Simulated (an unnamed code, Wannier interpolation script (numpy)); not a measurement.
# MgRh: Hall response under strain, part 2 of 2

Aim: follow the Hall conductivities of MgRh as the cell is strained.

unnamed code; PBE, plane waves, spinors with spin–orbit coupling; Wannier interpolation.

So far. Step 7 (Interpolation on dense meshes): The model follows the run's bands within 1.5 eV of the Fermi energy to 15 meV r.m.s. and 85 meV at worst, inside the 50 and 400 meV that were set as limits. Step 7 (Interpolation on dense meshes): On the meshes from coarse to fine the spin Hall component z:xy at 100 K reads 134, 138 and 136 (hbar/e) S/cm. The last step changes it by about 1 %, so at the Fermi energy the sum has settled for this model.

**8. The state with spin–orbit coupling, the unnamed code**

Level of this step: PBE plane-wave DFT on spinors with spin-orbit coupling, PAW potentials (unnamed code).

The cell is changed (volume strain -0.060, counted from the unstrained cell), and the chain is run anew.

The cell differs from the one that the last finished run ended in (a 3.130 → 3.036 Å, b 3.130 → 3.036 Å, c 3.130 → 3.036 Å).

input.yaml reads:

```yaml
crystal:
  lattice:
    - [3.03593327, 0.0, 0.0]
    - [0.0, 3.03593327, 0.0]
    - [0.0, 0.0, 3.03593327]
  atoms:
    - { symbol: Mg, position: [0.0, 0.0, 0.0] }
    - { symbol: Rh, position: [0.5, 0.5, 0.5] }
kpoints:
  mp_grid: { grid: [7, 7, 7] }
  band_path:
    path:
      - [0.0, 0.0, 0.0]
      - [0.0, 0.5, 0.0]
      - [0.5, 0.5, 0.0]
      - [0.0, 0.0, 0.0]
      - [0.5, 0.5, 0.5]
      - [0.0, 0.5, 0.0]
    npoints: 15
scf:
  occupations: { method: fermi_dirac, width: 0.05 }
  n_extra_bands: 17
  max_iter: 120
hamiltonian:
  xc: pbe
magnetization:
  noncollinear: true
  spin_orbit: true
output:
  write_bands: true
  eigenvalues: true
checkpoint:
  write: ck
```

The run is started by

```sh
$ dft run input.yaml --threads 4 --pin off --max-ram 9216MiB --backend cpu --events-out ev --progress --plain --runs-dir out
```

Numbers of over 12 decimals in the logs are rounded to 6 here.

Output:

```text
[...]
Crystal: 2 atoms, lattice volume = 27.982 Å³
Basis set: ecut = 420 eV, 515 PW (Γ)
Bands: 44, of which v1, the nominal top of the filled ones, is band 27 counted from 1 (26 counted from 0)
Symmetry: 48 space group operations + 48 with time reversal
[...]
k-points: 20 of 343
Projection manifold: j_resolved (fully-relativistic pseudo-atomic orbitals)
[...]
k-point 0: bands = [... 23 lower, 14.7371, 14.7371, 14.7371, 14.9880, 14.9880, 23.5099, 23.5099, 23.8696, ... 13 higher]
  k-point 1: bands = [... 23 lower, 14.4929, 14.6011, 14.6011, 14.9036, 14.9036, 21.6958, 21.6958, 24.1696, ... 13 higher]
  k-point 2: bands = [... 23 lower, 14.0057, 14.1432, 14.1432, 14.9320, 14.9320, 18.9689, 18.9689, 25.2813, ... 13 higher]
  k-point 19: bands = [... 23 lower, 15.4406, 15.4862, 15.4862, 18.2858, 18.2858, 19.9917, 19.9917, 20.2456, ... 13 higher]
[key lines of the parts left out:]
SCF converged after 8 iterations
Magnetization: |M| = 0.0000 μB,  M = (+0.0000, +0.0000, +0.0000) μB
Free energy (F): -8329.317665 eV
Fermi energy:    15.207475 eV
```

Wall time 3.9 s (4 threads of Intel Xeon Platinum 8488C (Sapphire Rapids), shared host); peak memory 0.45 GiB.

Numbers from this step:

```
Fermi energy : 15.21 eV
```

The run, held to time reversal, converged; its Fermi energy lies at 15.21 eV on this program's zero.

**9. Overlaps and projections**

The Wannier step is made anew for this run.

Trial orbitals: Mg 3s, Mg 3p, Rh 5s, Rh 5p and Rh 4d (26 spinor functions). The windows are counted from the Fermi energy of the run before: outer to 42.9 eV above it, frozen to 3.0 eV.

input.yaml, the sections that differ from step 8:

```yaml
kpoints:
  mp_grid: { grid: [7, 7, 7] }
checkpoint:
  read: ck
output:
  wannier:
    kmesh: [5, 5, 5]
    projections:
      - { species: Mg, l: s, shell: 3 }
      - { species: Mg, l: p, shell: 3 }
      - { species: Rh, l: s, shell: 5 }
      - { species: Rh, l: p, shell: 5 }
      - { species: Rh, l: d, shell: 4 }
    seedname: w
    disentanglement:
      window: [7.63, 58.06]
      frozen_window: [7.63, 18.21]
      conv_tol: 1.0e-07
      mix: 1.0
    minimise: true
    conv_tol: 1.0e-05
    max_iter: 1500
    write_tb: true
# crystal, scf, hamiltonian, magnetization: as in step 8
```

Output:

```text
[...]
Crystal: 2 atoms, lattice volume = 27.982 Å³
Basis set: ecut = 420 eV, 515 PW (Γ)
Bands: 44, of which v1, the nominal top of the filled ones, is band 27 counted from 1 (26 counted from 0)
Symmetry: 48 space group operations + 48 with time reversal
[...]
k-points: 20 of 343
Projection manifold: j_resolved (fully-relativistic pseudo-atomic orbitals)
[...]
k-point 1: bands = [... 23 lower, 14.4928, 14.6011, 14.6011, 14.9036, 14.9036, 21.6958, 21.6958, 24.1696, ... 13 higher]
  k-point 2: bands = [... 23 lower, 14.0057, 14.1432, 14.1432, 14.9320, 14.9320, 18.9689, 18.9689, 25.2813, ... 13 higher]
  k-point 19: bands = [... 23 lower, 15.4406, 15.4862, 15.4862, 18.2858, 18.2858, 19.9917, 19.9917, 20.2456, ... 13 higher]
[...]
[key lines of the parts left out:]
SCF converged after 3 iterations
Magnetization: |M| = 0.0000 μB,  M = (+0.0000, +0.0000, +0.0000) μB
Free energy (F): -8329.317665 eV
Fermi energy:    15.207472 eV
```

Wall time 14 s (4 threads); peak memory 0.71 GiB; 40 s of CPU time.

Read from the output:

```yaml
gauge_invariant_spread: 21.07 Å²
total_spread: 26.74 Å²
line_searches_of_the_spread: 36
subspace_iterations: 56
mean_miss_of_frozen_states_between_mesh_points: 0.01197 eV
```

The run warns that some states missed the solver's threshold; the test on the path below shows whether that reached the model.

**10. Interpolation on dense meshes**

The script again builds its own model from the overlaps and sums it.

berry.in reads:

```
seed = w
model = projections
fermi_energy = 15.20747
temperature = 100
threads = 4
electrons = 11
meshes = 30 30 30  70 70 70  105 105 105
reduce_mesh = true
outer_window = 7.63 57.17
frozen_window = 7.63 18.21
subspace_iterations = 15
spread_steps = 150
start = atomic
l_leaves_out = 2 4  # p shells of the metals
broadening = 0.2
bands_file = bands.tsv
path = 0 0 0  0 0.5 0  0.5 0.5 0  0 0 0  0.5 0.5 0.5  0 0.5 0
check_window = 1.5
```

The run is started by

```sh
$ python berry.py berry.in
```

Output:

```text
Wannier interpolation of Berry-phase quantities

 bands 78, functions 26, k-points 125 (5 5 5), neighbours 6
 states in the outer window: 54 to 60; frozen: 12 to 14
 subspace: Omega_I = 21.5781 A^2 after 15 iterations; least singular value of the projections 4.02e-02; spread descent 47 steps; share on the trial orbitals 0.9849
 total spread 35.2751 A^2
   n      centre (A)                     spread (A^2)
   1    0.0000    0.0000    0.0000     1.4803
   2    0.0000    0.0000    0.0000     1.4803
   3    0.0000    0.0000    0.0000     1.6207
   4    0.0000    0.0000    0.0000     1.6207
   5    0.0000    0.0000    0.0000     1.6207
   6    0.0000    0.0000    0.0000     1.6207
[...]
sums are averaged over 96 operations of the point group (48 with time reversal)
 Fermi level of the model for 11 electrons at 100 K: 15.0303 eV (-177 meV from the typed one)

 bands on the path within 1.5 eV of the Fermi level: miss against the run's own, r.m.s. 20.4 meV, largest 103 meV (908 levels)
 model ready after 19 s

 anomalous Hall conductivity at the Fermi level (S/cm)
   mesh            T = 0: yz          zx          xy    |  T: yz          zx          xy       seconds   points summed
   30   30   30          0.0         0.0         0.0  |         0.0         0.0         0.0      21.1     27000
   70   70   70          0.0         0.0         0.0  |         0.0         0.0         0.0       9.6     15000
  105  105  105          0.0         0.0         0.0  |         0.0         0.0         0.0      20.2     35750
 mesh 30 30 30: spin Hall z:xy x:yz y:zx     107.1     107.1     107.1; orbital     187.8     187.8     187.8; Nernst   0.000   0.000   0.000
 mesh 70 70 70: spin Hall z:xy x:yz y:zx     108.6     108.6     108.6; orbital     189.1     189.1     189.1; Nernst   0.000   0.000   0.000
 mesh 105 105 105: spin Hall z:xy x:yz y:zx     108.7     108.7     108.7; orbital     187.2     187.2     187.2; Nernst   0.000   0.000   0.000
 largest part removed by the averaging on the shifted mesh 30 30 30 (noise of model and mesh): ahc 0, shc 1, ohc 9

 at the Fermi level, T = 100 K: states below 10.999, density of states 0.891 /eV a cell
[...]
plasma energies xx yy zz (eV):    7.382    7.382    7.382
[...]
spin Hall conductivity ((hbar/e) S/cm); rows current, columns field
   x         0.0        0.0        0.0
             0.0        0.0      108.7
             0.0     -108.7        0.0
   y         0.0        0.0     -108.7
             0.0        0.0        0.0
           108.7        0.0        0.0
   z         0.0      108.7        0.0
          -108.7        0.0        0.0
             0.0        0.0        0.0
 orbital (atom-centred) Hall conductivity ((hbar/e) S/cm); rows current, columns field
   x         0.0        0.0        0.0
             0.0        0.0      187.2
             0.0     -187.2        0.0
   y         0.0        0.0     -187.2
             0.0        0.0        0.0
           187.2        0.0        0.0
   z         0.0      187.2        0.0
          -187.2        0.0        0.0
             0.0        0.0        0.0
[...]
done after 70 s
```

The job ended after 71 s (4 threads; peak memory 0.4 GiB).

Counting electrons on the dense mesh moves the Fermi energy by -177 meV from the typed one; the mesh and smearing of the self-consistent run and the miss of the model all enter. All sums of the script use the moved value.

The model follows the run's bands within 1.5 eV of the Fermi energy to 20 meV r.m.s. and 103 meV at worst, inside the 50 and 400 meV that were set as limits.

On the meshes from coarse to fine the spin Hall component z:xy at 100 K reads 107, 109 and 109 (hbar/e) S/cm. The last step changes it by under 1 %, so at the Fermi energy the sum has settled for this model.

**11. Side by side**

```
                 run  spin Hall conductivity ((hbar/e) S/cm)  miss along the path near the Fermi energy, r.m.s. (eV)  core-minutes
          unstrained                                     128                                                  0.0160           5.6
volume strain +0.030                                     136                                                  0.0152           4.7
volume strain -0.060                                     109                                                  0.0204           5.9
```

The runs together, line z:xy. Spin Hall conductivity, z:xy against shift of the Fermi energy, zero at the neutral filling; values in (hbar/e) S/cm:

```
shift of the Fermi energy (eV)  unstrained  volume strain +0.030  volume strain -0.060
                          -1.4        -318                  -349                  -234
                          -1.2         139                 -65.3                   619
                          -1.0         960                   820                  1077
                          -0.8         690                   890                   329
                          -0.6         294                   316                   278
                          -0.4         362                   377                   302
                          -0.2         188                   201                   158
                           0.0         128                   136                   109
                           0.2         105                   113                  88.3
                           0.4        92.2                   104                  75.4
                           0.6         101                   127                  66.6
                           0.8        78.3                  67.9                  90.8
                           1.0        -8.8                  -7.8                 -15.5
                           1.2       -8.50                 -5.00                 -21.1
                           1.4       -9.50                 -3.70                 -25.8
```

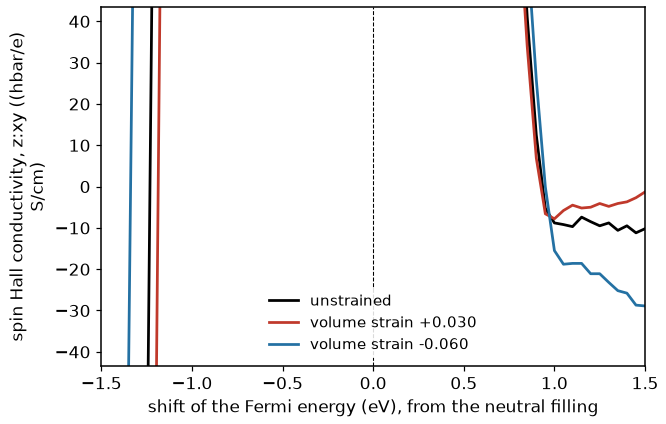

Spin Hall conductivity, z:xy against shift of the Fermi energy.

The three components z:xy, x:yz and y:zx, in (ħ/e) S/cm:

```
                 run  z:xy  x:yz  y:zx
          unstrained   128   128   128
volume strain +0.030   136   136   136
volume strain -0.060   109   109   109
```

**12. What came out**

| Quantity | Value |
| --- | --- |
| spin Hall conductivity z:xy, unstrained | 128 (hbar/e) S/cm |
| spin Hall conductivity z:xy, volume strain +0.030 | 136 (hbar/e) S/cm |
| spin Hall conductivity z:xy, volume strain -0.060 | 109 (hbar/e) S/cm |

**Reading.** The three components, equal by symmetry, span 109 to 136 (ħ/e) S/cm over the 3 runs whose values stand. Atoms moved with the cell and were not relaxed. The key l_leaves_out is set in some of the runs alone, so the orbital Hall values in their logs rest on different operators. Only the intrinsic part is computed; wherever there are carriers, scattering adds side-jump and skew parts of either sign.

[Logs and program files are shortened in this print: banners, set-up blocks, solver, clock and traceback lines can be left out without a mark of their own.]

[Logs are printed without paths, hosts, clocks, repeated set-up lines and the standing remarks that a program may print on its own settings, such as how far it seeks lower states.]

[Hosts, paths, dates, database ids (printed as entryN), source tags and the programs' standing remarks are cut or masked in the printed files.]

[Where a cell is said to come from a database of computed structures, the database is the Materials Project.]

[Lattice constants of own cells that a recipe calls measured were typed without a cited source.]
